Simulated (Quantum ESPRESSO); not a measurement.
## CaF2 (Fluorite): a worked LO-TO splitting

How high does the longitudinal optical mode of CaF2 (Fluorite) lie, given the transverse one, the Born charge and ε∞?

Method: DFT LDA, scalar-relativistic, plane waves, GBRV ultrasoft pseudopotentials, in Quantum ESPRESSO 7.5.

### Step 1. The relaxed structure

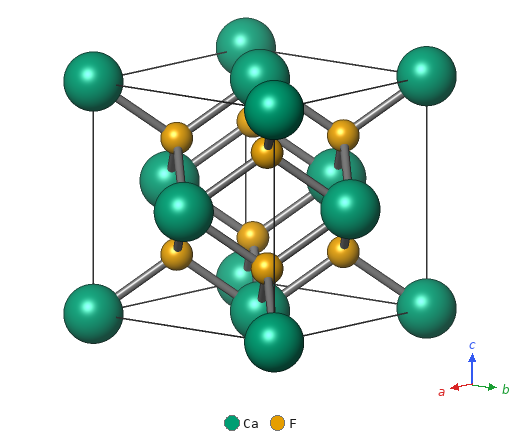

The starting structure, seen from a free direction (calcium teal, fluorine orange). This picture shows the conventional cell, with its axes. Some periodic images of atoms are drawn too.

This is the cell after its relaxation at this level of theory, not the database cell from which that began.

### Step 2. What the response run gave

A linear-response run on the relaxed cell, with the response to an electric field; only its zone-centre results are used. Cutoff 55 Ry, k mesh 8×8×8.

Log:

```text
[banners, grids, parts of the stress and lines that vanish by symmetry left out]
Program PHONON v.7.5
     Reading xml data from directory:

[...]
Exchange-correlation= PZ
                           (   1   1   0   0   0   0   0)
[...]
kinetic-energy cut-off    =      55.0000  Ry
     charge density cut-off    =     440.0000  Ry
     convergence threshold     =      1.0E-18
[...]
Exchange-correlation= PZ
                           (   1   1   0   0   0   0   0)
[...]
q = (   0.0000000   0.0000000   0.0000000 )
     49 Sym.Ops. (with q -> -q+G )
     G cutoff = 1129.0428  (  39693 G-vectors)     FFT grid: ( 48, 48, 48)
     G cutoff =  564.5214  (  14163 G-vectors)  smooth grid: ( 36, 36, 36)
     number of k points=    29
[...]
Mode symmetry, O_h (m-3m)  point group:
[...]
Dielectric constant
[...]
End of electric fields calculation
          Dielectric constant in cartesian axis
          (       2.362699283      -0.000000000      -0.000000000 )
          (      -0.000000000       2.362699283      -0.000000000 )
          (      -0.000000000      -0.000000000       2.362699283 )
          Effective charges (d Force / dE) in cartesian axis without acoustic sum rule applied (asr)
           atom    1  Ca    Mean Z*:        2.37729
      Ex  (        2.37729       -0.00000       -0.00000 )
      Ey  (       -0.00000        2.37729        0.00000 )
      Ez  (       -0.00000        0.00000        2.37729 )
           atom    2  F     Mean Z*:       -1.18679
      Ex  (       -1.18679       -0.00000       -0.00000 )
      Ey  (       -0.00000       -1.18679        0.00000 )
      Ez  (       -0.00000        0.00000       -1.18679 )
           atom    3  F     Mean Z*:       -1.18679
      Ex  (       -1.18679       -0.00000       -0.00000 )
      Ey  (        0.00000       -1.18679        0.00000 )
      Ez  (       -0.00000        0.00000       -1.18679 )
          Effective charges Sum: Mean:        0.00371
[...]
Effective charges (d Force / dE) in cartesian axis with asr applied:
           atom    1  Ca    Mean Z*:        2.37605
[...]
atom    2  F     Mean Z*:       -1.18803
[...]
atom    3  F     Mean Z*:       -1.18803
[...]
Representation #   1 modes #   1   2   3
[...]
End of self-consistent calculation
     Convergence has been achieved
     Representation #   2 modes #   4   5   6
[...]
End of self-consistent calculation
     Convergence has been achieved
     Representation #   3 modes #   7   8   9
[...]
End of self-consistent calculation
     Convergence has been achieved
[...]
Dielectric constant in cartesian axis
          (       2.362699283      -0.000000000      -0.000000000 )
          (      -0.000000000       2.362699283      -0.000000000 )
          (      -0.000000000      -0.000000000       2.362699283 )
          Effective charges (d Force / dE) in cartesian axis without acoustic sum rule applied (asr)
           atom    1  Ca    Mean Z*:        2.37729
      Ex  (        2.37729       -0.00000       -0.00000 )
      Ey  (       -0.00000        2.37729        0.00000 )
      Ez  (       -0.00000        0.00000        2.37729 )
           atom    2  F     Mean Z*:       -1.18679
      Ex  (       -1.18679       -0.00000       -0.00000 )
      Ey  (       -0.00000       -1.18679        0.00000 )
      Ez  (       -0.00000        0.00000       -1.18679 )
           atom    3  F     Mean Z*:       -1.18679
      Ex  (       -1.18679       -0.00000       -0.00000 )
      Ey  (        0.00000       -1.18679        0.00000 )
      Ez  (       -0.00000        0.00000       -1.18679 )
          Effective charges Sum: Mean:        0.00371
[...]
Effective charges (d Force / dE) in cartesian axis with asr applied:
           atom    1  Ca    Mean Z*:        2.37605
[...]
atom    2  F     Mean Z*:       -1.18803
[...]
atom    3  F     Mean Z*:       -1.18803
[...]
q = (    0.000000000   0.000000000   0.000000000 )
[...]
freq (    1) =      -0.279226 [THz] =      -9.313978 [cm-1]
     freq (    2) =      -0.279226 [THz] =      -9.313978 [cm-1]
     freq (    3) =      -0.279226 [THz] =      -9.313978 [cm-1]
     freq (    4) =       8.349272 [THz] =     278.501735 [cm-1]
     freq (    5) =       8.349272 [THz] =     278.501735 [cm-1]
     freq (    6) =       8.349272 [THz] =     278.501735 [cm-1]
     freq (    7) =      10.161457 [THz] =     338.949730 [cm-1]
     freq (    8) =      10.161457 [THz] =     338.949730 [cm-1]
     freq (    9) =      10.161457 [THz] =     338.949730 [cm-1]
[...]
Mode symmetry, O_h (m-3m)  point group:
     freq (   1-   3) =         -9.3  [cm-1]   --> T_1u G_15  G_4- I
     freq (   4-   6) =        278.5  [cm-1]   --> T_1u G_15  G_4- I
     freq (   7-   9) =        338.9  [cm-1]   --> T_2g G_25' G_5+ R

   JOB DONE.
```

| quantity | value |
| --- | --- |
| cell volume Ω (Å³) | 37.772 |
| mass of Ca (u) | 40.078 |
| mass of F (u) | 18.998 |
| Born charge of Ca, raw (e) | 2.377 |
| Born charge of F, raw (e) | -1.187 |
| ε∞ | 2.363 |
| ω(TO) after the sum rule (cm⁻¹) | 278.7 |

### Step 3. The calculation

The charges must sum to zero over the cell; taking off their mean, 0.001 e, leaves Z* = 2.376 e on Ca. In the polar mode Ca moves against the two F, so the reduced mass is μ = 40.08 × 38.00 / 78.07 = 19.505 u.

A longitudinal wave builds up a field that adds to the restoring force: ω(LO)² = ω(TO)² + 4π Z*² / (μ Ω ε∞), in Hartree atomic units. With μ = 35555 electron masses and Ω = 254.90 bohr³ the second term is 3.3132e-06 Ha², or 159595 cm⁻² (1 Ha = 219474.6 cm⁻¹).

So ω(LO) = √(77651 + 159595) = 487.1 cm⁻¹, and by the Lyddane-Sachs-Teller relation ε₀ = ε∞ (ω(LO)/ω(TO))² = 7.22.

### Step 4. Check against the program

The analysis program adds the same non-analytic term to the full matrix, here for q along (1 0 0).

Log:

```text
[banners, grids, parts of the stress and lines that vanish by symmetry left out]
[banner, memory and clock lines left out]
Program DYNMAT v.7.5

     Reading Dynamical Matrix from file g.dyn
     ...Force constants read
     ...epsilon and Z* read

     Polarizability (A^3 units)
     multiply by 0.687648 for Clausius-Mossotti correction
         4.095999   -0.000000   -0.000000
        -0.000000    4.095999   -0.000000
        -0.000000   -0.000000    4.095999

     IR activities are in (D/A)^2/amu units

# mode   [cm-1]    [THz]      IR
    1     -0.00   -0.0000    0.0000
    2     -0.00   -0.0000    0.0000
[...]
8    339.07   10.1650    0.0000
    9    487.08   14.6021    6.6779

[end of the log left out, with the tail of the file of modes that dynmat.x writes under the same name]
```

ε₀ comes from the program's run without a direction of q.

| quantity | by hand | program |
| --- | --- | --- |
| ω(LO) (cm⁻¹) | 487.1 | 487.1 |
| ε₀ | 7.22 | 7.22 |

### Step 5. Summary of results

```json
{"TO mode": "278.7 cm⁻¹", "LO mode": "487.1 cm⁻¹", "static dielectric constant": "7.219"}
```

The LO mode of CaF2 (Fluorite) lies at 487 cm⁻¹, 208 cm⁻¹ above the TO mode; the formula meets the program within 0.1 cm⁻¹, as it must for a cubic crystal with one polar mode. ω(LO)² − ω(TO)² goes with Z*²/ε∞: an error of 5 % in ε∞ would move the LO mode by 7.9 cm⁻¹, and semilocal functionals tend to overestimate ε∞. These are harmonic values at zero temperature, at the volume of this functional, for the structure held cubic; stability elsewhere in the zone is no part of this calculation.

Measured cost of this study's runs, whether or not they are used above (LDA, CaF2, 3 atoms, k-mesh 8×8×8, cutoff 55 Ry), on shared hosts:

| program | run | hardware | runs | wall time |
| --- | --- | --- | --- | --- |
| Quantum ESPRESSO's pw.x | SCF | 4 MPI ranks of Intel Xeon Platinum 8488C (Sapphire Rapids) | 1 | 11 s |
| Quantum ESPRESSO's ph.x | phonons by linear response | 4 MPI ranks of Intel Xeon Platinum 8488C (Sapphire Rapids) | 1 | 100 s |
| Quantum ESPRESSO's dynmat.x | zone-centre modes, IR and Raman | 1 thread of Intel Xeon Platinum 8488C (Sapphire Rapids) | 2 | 1.5 to 1.7 s each |

Each time is that of one step. Some steps read the files of earlier runs, which need not all be listed here.

[Host names and launcher messages were left out of these logs when they were recorded.]

[Logs are printed without paths, hosts, clocks, repeated set-up lines and the standing remarks that a program may print on its own settings, such as how far it seeks lower states.]

[Hosts, paths, dates, database ids (printed as entryN), source tags and the programs' standing remarks are cut or masked in the printed files.]
